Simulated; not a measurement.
# SnO₂: a line through an energy map

One line of a two-coordinate grid on SnO2 (R-3m, No. 166; 3 atoms in the cell): shift of O2 along [0 0 1] is varied, at volume per atom at fixed shape = 13.125 Å³.

Method: DFT PBEsol, scalar-relativistic, plane waves, PAW.

17 further runs of the same task are left out: 17 set aside as unsound or not needed.

### 1 The starting structure

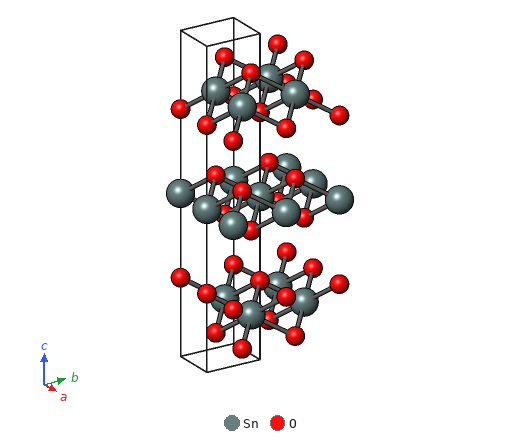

Start, viewed slightly off an axis; tin teal, oxygen red. 2×2×1 cells are drawn. The cell drawn here is the conventional one.

Coordinates:

```cif
data_structure
_symmetry_space_group_name_H-M 'R-3m:H'
_symmetry_Int_Tables_number 166
_cell_length_a 3.2108
_cell_length_b 3.2108
_cell_length_c 13.2311
_cell_angle_alpha 90.000
_cell_angle_beta 90.000
_cell_angle_gamma 120.000
_cell_volume 118.13
loop_
_atom_site_label
_atom_site_type_symbol
_atom_site_symmetry_multiplicity
_atom_site_Wyckoff_symbol
_atom_site_fract_x
_atom_site_fract_y
_atom_site_fract_z
_atom_site_occupancy
Sn1 Sn 3 b 0.66667 0.33333 0.83333 1
O1 O 6 c 0.33333 0.66667 0.90810 1
```

It goes back to an entry of the Materials Project, which need not be the stable form.

It is the result of an earlier relaxation at this level (volume 13.13 Å³/atom; gap on the mesh: 1.80 eV).

### 2 Plan of the line

Atoms count from 1 in the order of the input.

The energy is mapped over a free internal coordinate and the cell.

- shift of O2 along [0 0 1], its symmetry partners moved as symmetry demands (measured in the relaxed cell): 7 values from −0.252 to 0.252 Å
- volume per atom at fixed shape: 7 values from 12.075 to 14.175 Å³

Nothing else is relaxed (all other coordinates fixed). Energies count from the relaxed crystal. Points are written as (first, second).

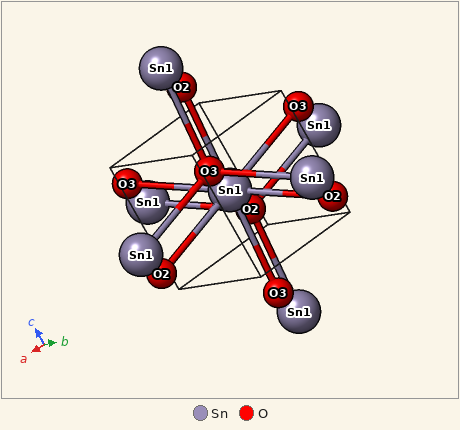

The geometry at (−0.168 Å, 13.125 Å³).

### 3 Grid point (−0.168 Å, 13.125 Å³)

input.yaml

```yaml
crystal:
  lattice:
    - [1.605395139, 0.9268753157, 4.4103567335]
    - [-1.605395139, 0.9268753157, 4.4103567335]
    - [0.0, -1.8537506314, 4.4103567335]
  atoms:
    - { symbol: Sn, position: [0.5, 0.5, 0.5] }
    - { symbol: O, position: [0.2287404228, 0.2287404228, 0.2287404228] }
    - { symbol: O, position: [0.7712595772, 0.7712595772, 0.7712595772] }
basis:
  ecutwfc: 520.0
kpoints:
  mp_grid: { grid: [12, 12, 12] }
hamiltonian:
  xc: pbesol
  pseudopotentials: { kind: paw, paw: { folder: soft_1 } }
scf:
  occupations: { method: gaussian, width: 0.05 }
output:
  forces: true
  stress: true
  eigenvalues: true
```

Started as:

```sh
$ dft run input.yaml --threads 1 --pin off --max-ram 2048MiB --backend cpu --events-out ev --progress --plain --runs-dir out
```

Standard output, cut to the lines that bear on the results:

```text
Warning: <dir> the record states the generating functional pbe (its physics header spells it `PBE`), which answers neither for hamiltonian.xc's functional nor for the pbesol family's — results may be inconsistent (PPs are generated against a specific XC)
[...]
Warning: RAYON_NUM_THREADS=1 ignored (pool sized by the plan → 1); use --threads N
[...]
Pseudopotentials: kind: paw
Pseudopotential: Sn, paw, valence charge 14, recommended cutoff 420 eV (normal), <dir>
Pseudopotential: O, paw, valence charge 6, recommended cutoff 420 eV (normal), <dir>
Functional definition: PBEsol
[...]
Crystal: 3 atoms, lattice volume = 39.376 Å³
Basis set: ecut = 520 eV, 1037 PW (Γ), FFT grids on a1−a3, a2−a3, a3, exchange–correlation on 48×48×72 points (8 copies of the dense FFT grid, shifted against one another)
Bands: 17, of which v1, the nominal top of the filled ones, is band 13 counted from 1 (12 counted from 0)
Symmetry: 12 space group operations
Space group: R-3m (ITA 166), of the structure as read, at distance tolerance 3.4e-5 Å
k-points: 189 of 1728
[...]
SCF iter   1: F=—  HF=-7071.208253 eV  |F-HF|=—  |Δ(HF+E_count)|=         —  Δρ=7.31e-2  dr2=1.94e0  ethr=3.10e-3  ⟨swp⟩=6.1  Hψ=18616  notcnv=0
[...]
SCF iter   7: F=-7070.698479 eV  HF=-7070.698479 eV  |F-HF|=2.73e-8  |Δ(HF+E_count)|=   1.17e-6  Δρ=8.53e-6  dr2=1.78e-8  ethr=3.85e-10  ⟨swp⟩=7.8  Hψ=17735  notcnv=0
[...]
SCF converged after 7 iterations
Free energy (F): -7070.698479 eV
[...]
E sigma→0 (E₀):  -7070.698479 eV
Fermi energy:    8.643976 eV
[...]
--- Forces (eV/Å), atoms counted from 1 ---
  atom   1  Sn     0.00000000     0.00000000     0.00000000
  atom   2  O      0.00000000     0.00000000     2.59741468
  atom   3  O      0.00000000    -0.00000000    -2.59741468
[...]
--- Stress (GPa, compression-positive) ---
       18.673828       0.000000       0.000000
        0.000000      18.673828       0.000000
        0.000000       0.000000      15.879636
  P = ⅓ Tr σ = 17.7424 GPa (177.424 kbar)
--- Band table (eV; the first three rows and the last of 189) ---
  k-point 0: bands = ["-12.9253", "-12.1438", "-12.1438", "-11.8225", "-11.8225", "-10.7144", "-8.5223", "4.2968", "5.8116", "5.8116", "6.2042", "6.2042", "6.9171", "9.7630", "13.8380", "18.8432", "18.8432"]
[...]
```

Run time: 17 s. Hardware: 1 thread of Arm Neoverse N1, shared host; peak memory 0.4 GiB.

Energy on the map's scale: 142 meV/atom.

### 4 The run at (−0.084 Å, 13.125 Å³)

input.yaml: that of step 3 with these lines changed.

```diff
@@ -7,4 +7,4 @@
     - { symbol: Sn, position: [0.5, 0.5, 0.5] }
-    - { symbol: O, position: [0.2287404228, 0.2287404228, 0.2287404228] }
-    - { symbol: O, position: [0.7712595772, 0.7712595772, 0.7712595772] }
+    - { symbol: O, position: [0.2350891156, 0.2350891156, 0.2350891156] }
+    - { symbol: O, position: [0.7649108844, 0.7649108844, 0.7649108844] }
 basis:
```

Started as:

```sh
$ dft run input.yaml --threads 1 --pin off --max-ram 2048MiB --backend cpu --events-out ev --progress --plain --runs-dir out
```

Standard output, cut to the lines that bear on the results:

```text
Warning: <dir> the record states the generating functional pbe (its physics header spells it `PBE`), which answers neither for hamiltonian.xc's functional nor for the pbesol family's — results may be inconsistent (PPs are generated against a specific XC)
[...]
Warning: RAYON_NUM_THREADS=1 ignored (pool sized by the plan → 1); use --threads N
[...]
[... 4 set-up lines as earlier in the session ...]
[...]
Crystal: 3 atoms, lattice volume = 39.376 Å³
Basis set: ecut = 520 eV, 1037 PW (Γ), FFT grids on a1−a3, a2−a3, a3, exchange–correlation on 48×48×72 points (8 copies of the dense FFT grid, shifted against one another)
Bands: 17, of which v1, the nominal top of the filled ones, is band 13 counted from 1 (12 counted from 0)
[... 2 set-up lines as earlier in the session ...]
k-points: 189 of 1728
[...]
SCF iter   1: F=—  HF=-7071.405470 eV  |F-HF|=—  |Δ(HF+E_count)|=         —  Δρ=6.63e-2  dr2=1.50e0  ethr=3.10e-3  ⟨swp⟩=6.1  Hψ=18444  notcnv=0
[...]
SCF iter   7: F=-7071.021028 eV  HF=-7071.021028 eV  |F-HF|=2.87e-8  |Δ(HF+E_count)|=   1.00e-6  Δρ=9.15e-6  dr2=1.77e-8  ethr=3.85e-10  ⟨swp⟩=7.7  Hψ=16926  notcnv=0
[...]
SCF converged after 7 iterations
Free energy (F): -7071.021028 eV
[...]
E sigma→0 (E₀):  -7071.021028 eV
Fermi energy:    8.530631 eV
[...]
--- Forces (eV/Å), atoms counted from 1 ---
  atom   1  Sn    -0.00000000     0.00000000    -0.00000000
  atom   2  O      0.00000000     0.00000000     1.25579732
  atom   3  O      0.00000000    -0.00000000    -1.25579732
[...]
--- Stress (GPa, compression-positive) ---
        8.037773       0.000000       0.000000
        0.000000       8.037773      -0.000000
        0.000000      -0.000000       8.316019
  P = ⅓ Tr σ = 8.1305 GPa (81.305 kbar)
--- Band table (eV; the first three rows and the last of 189) ---
  k-point 0: bands = ["-12.6828", "-12.1965", "-12.1965", "-11.9314", "-11.9314", "-10.7179", "-8.5948", "3.8778", "5.9431", "5.9431", "6.3359", "6.3359", "7.2632", "9.5669", "13.4173", "18.6387", "18.6387"]
[...]
```

Run time: 16 s. Hardware: 1 thread of Arm Neoverse N1, shared host; peak memory 0.4 GiB.

On the map this point reads 35 meV/atom.

### 5 Grid point (0.084 Å, 13.125 Å³)

input.yaml: that of step 4 with these lines changed.

```diff
@@ -7,4 +7,4 @@
     - { symbol: Sn, position: [0.5, 0.5, 0.5] }
-    - { symbol: O, position: [0.2350891156, 0.2350891156, 0.2350891156] }
-    - { symbol: O, position: [0.7649108844, 0.7649108844, 0.7649108844] }
+    - { symbol: O, position: [0.2477865012, 0.2477865012, 0.2477865012] }
+    - { symbol: O, position: [0.7522134988, 0.7522134988, 0.7522134988] }
 basis:
```

Started as:

```sh
$ dft run input.yaml --threads 1 --pin off --max-ram 2048MiB --backend cpu --events-out ev --progress --plain --runs-dir out
```

Standard output, cut to the lines that bear on the results:

```text
Warning: <dir> the record states the generating functional pbe (its physics header spells it `PBE`), which answers neither for hamiltonian.xc's functional nor for the pbesol family's — results may be inconsistent (PPs are generated against a specific XC)
[...]
Warning: RAYON_NUM_THREADS=1 ignored (pool sized by the plan → 1); use --threads N
[...]
[... 4 set-up lines as earlier in the session ...]
[...]
Crystal: 3 atoms, lattice volume = 39.376 Å³
Basis set: ecut = 520 eV, 1037 PW (Γ), FFT grids on a1−a3, a2−a3, a3, exchange–correlation on 48×48×72 points (8 copies of the dense FFT grid, shifted against one another)
Bands: 17, of which v1, the nominal top of the filled ones, is band 13 counted from 1 (12 counted from 0)
[... 2 set-up lines as earlier in the session ...]
k-points: 189 of 1728
[...]
SCF iter   1: F=—  HF=-7071.254129 eV  |F-HF|=—  |Δ(HF+E_count)|=         —  Δρ=5.74e-2  dr2=9.07e-1  ethr=3.10e-3  ⟨swp⟩=6.1  Hψ=18246  notcnv=0
[...]
SCF iter   8: F=-7071.025878 eV  HF=-7071.025878 eV  |F-HF|=5.80e-9  |Δ(HF+E_count)|=   4.96e-8  Δρ=5.08e-6  dr2=7.46e-9  ethr=3.85e-10  ⟨swp⟩=6.0  Hψ=14441  notcnv=0
[...]
SCF converged after 8 iterations
Free energy (F): -7071.025878 eV
[...]
E sigma→0 (E₀):  -7071.025878 eV
Fermi energy:    8.431559 eV
[...]
--- Forces (eV/Å), atoms counted from 1 ---
  atom   1  Sn    -0.00000000     0.00000000     0.00000000
  atom   2  O      0.00000000    -0.00000000    -1.16840048
  atom   3  O      0.00000000     0.00000000     1.16840048
[...]
--- Stress (GPa, compression-positive) ---
       -5.648005       0.000000       0.000000
        0.000000      -5.648005      -0.000000
        0.000000      -0.000000      -8.634694
  P = ⅓ Tr σ = -6.6436 GPa (-66.436 kbar)
--- Band table (eV; the first three rows and the last of 189) ---
  k-point 0: bands = ["-12.4006", "-12.2783", "-12.2783", "-12.0791", "-12.0791", "-10.4705", "-8.5139", "3.0325", "6.3706", "6.3706", "6.6216", "6.6216", "7.7176", "9.1455", "12.9457", "18.3476", "18.3476"]
[...]
```

It took 17 s on 1 thread of Arm Neoverse N1, shared host; peak memory 0.4 GiB.

On the map this point reads 33 meV/atom.

### 6 Grid point (0.168 Å, 13.125 Å³)

input.yaml: that of step 5 with these lines changed.

```diff
@@ -7,4 +7,4 @@
     - { symbol: Sn, position: [0.5, 0.5, 0.5] }
-    - { symbol: O, position: [0.2477865012, 0.2477865012, 0.2477865012] }
-    - { symbol: O, position: [0.7522134988, 0.7522134988, 0.7522134988] }
+    - { symbol: O, position: [0.254135194, 0.254135194, 0.254135194] }
+    - { symbol: O, position: [0.745864806, 0.745864806, 0.745864806] }
 basis:
```

Started as:

```sh
$ dft run input.yaml --threads 1 --pin off --max-ram 2048MiB --backend cpu --events-out ev --progress --plain --runs-dir out
```

Standard output, cut to the lines that bear on the results:

```text
Warning: <dir> the record states the generating functional pbe (its physics header spells it `PBE`), which answers neither for hamiltonian.xc's functional nor for the pbesol family's — results may be inconsistent (PPs are generated against a specific XC)
[...]
Warning: RAYON_NUM_THREADS=1 ignored (pool sized by the plan → 1); use --threads N
[...]
[... 4 set-up lines as earlier in the session ...]
[...]
Crystal: 3 atoms, lattice volume = 39.376 Å³
Basis set: ecut = 520 eV, 1037 PW (Γ), FFT grids on a1−a3, a2−a3, a3, exchange–correlation on 48×48×72 points (8 copies of the dense FFT grid, shifted against one another)
Bands: 17, of which v1, the nominal top of the filled ones, is band 13 counted from 1 (12 counted from 0)
[... 2 set-up lines as earlier in the session ...]
k-points: 189 of 1728
[...]
SCF iter   1: F=—  HF=-7070.943007 eV  |F-HF|=—  |Δ(HF+E_count)|=         —  Δρ=5.66e-2  dr2=8.11e-1  ethr=3.10e-3  ⟨swp⟩=6.1  Hψ=18328  notcnv=0
[...]
SCF iter   7: F=-7070.737459 eV  HF=-7070.737459 eV  |F-HF|=1.07e-8  |Δ(HF+E_count)|=   8.88e-7  Δρ=6.46e-6  dr2=9.26e-9  ethr=3.85e-10  ⟨swp⟩=7.0  Hψ=16599  notcnv=0
[...]
SCF converged after 7 iterations
Free energy (F): -7070.737459 eV
[...]
E sigma→0 (E₀):  -7070.737459 eV
Fermi energy:    8.364172 eV
[...]
--- Forces (eV/Å), atoms counted from 1 ---
  atom   1  Sn     0.00000000     0.00000000    -0.00000000
  atom   2  O      0.00000000    -0.00000000    -2.25111028
  atom   3  O      0.00000000     0.00000000     2.25111028
[...]
--- Stress (GPa, compression-positive) ---
       -9.238498       0.000000       0.000000
        0.000000      -9.238498      -0.000000
        0.000000      -0.000000     -17.228743
  P = ⅓ Tr σ = -11.9019 GPa (-119.019 kbar)
--- Band table (eV; the first three rows and the last of 189) ---
  k-point 0: bands = ["-12.3454", "-12.3133", "-12.3133", "-12.1204", "-12.1204", "-10.2575", "-8.3703", "2.6172", "6.6492", "6.6492", "6.7671", "6.7671", "7.7972", "8.9312", "12.9322", "18.2453", "18.2453"]
[...]
```

It took 16 s on 1 thread of Arm Neoverse N1, shared host; peak memory 0.4 GiB.

That is 129 meV/atom from the zero.

### 7 Grid point (0.252 Å, 13.125 Å³)

input.yaml: that of step 6 with these lines changed.

```diff
@@ -7,4 +7,4 @@
     - { symbol: Sn, position: [0.5, 0.5, 0.5] }
-    - { symbol: O, position: [0.254135194, 0.254135194, 0.254135194] }
-    - { symbol: O, position: [0.745864806, 0.745864806, 0.745864806] }
+    - { symbol: O, position: [0.2604838868, 0.2604838868, 0.2604838868] }
+    - { symbol: O, position: [0.7395161132, 0.7395161132, 0.7395161132] }
 basis:
```

Started as:

```sh
$ dft run input.yaml --threads 1 --pin off --max-ram 2048MiB --backend cpu --events-out ev --progress --plain --runs-dir out
```

Standard output, cut to the lines that bear on the results:

```text
Warning: <dir> the record states the generating functional pbe (its physics header spells it `PBE`), which answers neither for hamiltonian.xc's functional nor for the pbesol family's — results may be inconsistent (PPs are generated against a specific XC)
[...]
Warning: RAYON_NUM_THREADS=1 ignored (pool sized by the plan → 1); use --threads N
[...]
[... 4 set-up lines as earlier in the session ...]
[...]
Crystal: 3 atoms, lattice volume = 39.376 Å³
Basis set: ecut = 520 eV, 1037 PW (Γ), FFT grids on a1−a3, a2−a3, a3, exchange–correlation on 48×48×72 points (8 copies of the dense FFT grid, shifted against one another)
Bands: 17, of which v1, the nominal top of the filled ones, is band 13 counted from 1 (12 counted from 0)
[... 2 set-up lines as earlier in the session ...]
k-points: 189 of 1728
[...]
SCF iter   1: F=—  HF=-7070.500094 eV  |F-HF|=—  |Δ(HF+E_count)|=         —  Δρ=5.89e-2  dr2=8.90e-1  ethr=3.10e-3  ⟨swp⟩=6.2  Hψ=18444  notcnv=0
[...]
SCF iter   7: F=-7070.274332 eV  HF=-7070.274332 eV  |F-HF|=1.99e-9  |Δ(HF+E_count)|=   1.13e-7  Δρ=2.76e-6  dr2=1.86e-9  ethr=3.85e-10  ⟨swp⟩=6.6  Hψ=15527  notcnv=0
[...]
SCF converged after 7 iterations
Free energy (F): -7070.274332 eV
[...]
E sigma→0 (E₀):  -7070.274332 eV
Fermi energy:    8.280889 eV
[...]
--- Forces (eV/Å), atoms counted from 1 ---
  atom   1  Sn    -0.00000000    -0.00000000    -0.00000000
  atom   2  O      0.00000000    -0.00000000    -3.24717984
  atom   3  O      0.00000000     0.00000000     3.24717984
[...]
--- Stress (GPa, compression-positive) ---
      -10.963087       0.000000       0.000000
        0.000000     -10.963087      -0.000000
        0.000000      -0.000000     -25.332360
  P = ⅓ Tr σ = -15.7528 GPa (-157.528 kbar)
--- Band table (eV; the first three rows and the last of 189) ---
  k-point 0: bands = ["-12.3446", "-12.3446", "-12.3209", "-12.1443", "-12.1443", "-10.0314", "-8.1640", "2.2227", "6.9016", "6.9016", "6.9610", "6.9610", "7.7669", "8.7204", "13.0713", "18.1635", "18.1635"]
[...]
```

It took 17 s on 1 thread of Arm Neoverse N1, shared host; peak memory 0.4 GiB.

On the map this point reads 284 meV/atom.

### 8 Results

```
shift of O2 along [0 0 1], its symmetry partners moved as symmetry demands (measured in the relaxed cell) (Å)  step  energy (meV/atom)  slope (meV/atom per Å)  pressure (GPa)  band gap on the k-mesh (eV)  largest force on an atom (eV/Å)
                                                                                                       −0.252     –                327                   −2672            28.9                         2.32                             4.01
                                                                                                       −0.168     3                142                   −1732            17.7                         2.24                             2.60
                                                                                                       −0.084     4                 35                    −837             8.1                         2.08                             1.26
                                                                                                        0.000     –                  0                       0             0.0                         1.80                             0.00
                                                                                                        0.084     5                 33                     779            −6.6                         1.43                             1.17
                                                                                                        0.168     6                129                    1501           −11.9                         1.13                             2.25
                                                                                                        0.252     7                284                    2165           −15.8                         0.89                             3.25
```

Energies count from the relaxed crystal. Rows without a step come from runs not printed here or follow by symmetry. Slopes come from the forces (and the stress, where the cell changes), not from differences of energies.

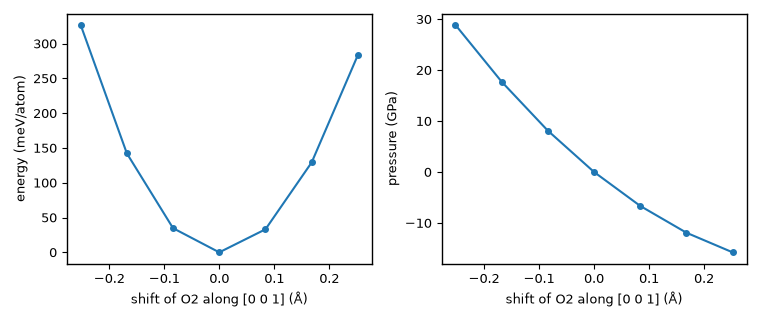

Energy and pressure along the line.

**Reading.** Along the line the energy is lowest at 0.000 Å, 0 meV/atom from the zero. Energies and slopes round the minimum, fitted together, put the minimum at 0.0000 Å, with a curvature of about 9600 meV/atom per Å². The highest point computed, at −0.252 Å, lies 327 meV/atom above the lowest. This is one cut through a surface in two coordinates; it holds the lowest point sampled, which need not be a minimum. A rigid map gives upper bounds: relaxing the other coordinates can only lower a point.

These are semilocal Kohn-Sham gaps, which aren't the measured quantity. Such gaps usually fall short of the measured ones.
